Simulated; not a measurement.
# Magnetic order in a calculation of CsCo₂S₂

CsCo₂S₂, tetragonal, space group I4/mmm (No. 139). Collinear spins, PBEsol+U. Arrows show the moments; their direction in space is only a way to draw them. Other atoms are drawn small. Thin lines mark a cell that repeats in the calculation.

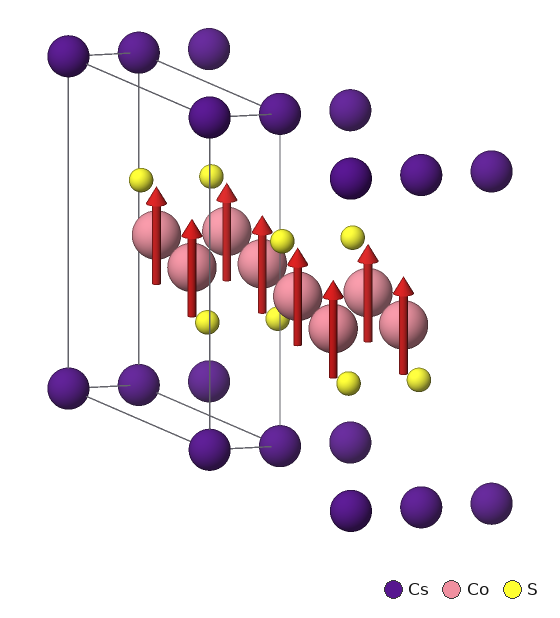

The Co atoms carry 2.08 to 2.21 μB each, as the program attributes them to the atoms. Weaker moments, up to 0.14 μB on S, have no arrow. All Co moments point the same way: the order is ferromagnetic. One run doesn't tell whether another order has a lower energy.

Measured cost: 5.4 min on 4 threads of Arm Neoverse V2, shared host (SCF, PBEsol+U, spin-polarised, CsCo2S2, 5 atoms, k-mesh 12×12×12, cutoff 420 eV).
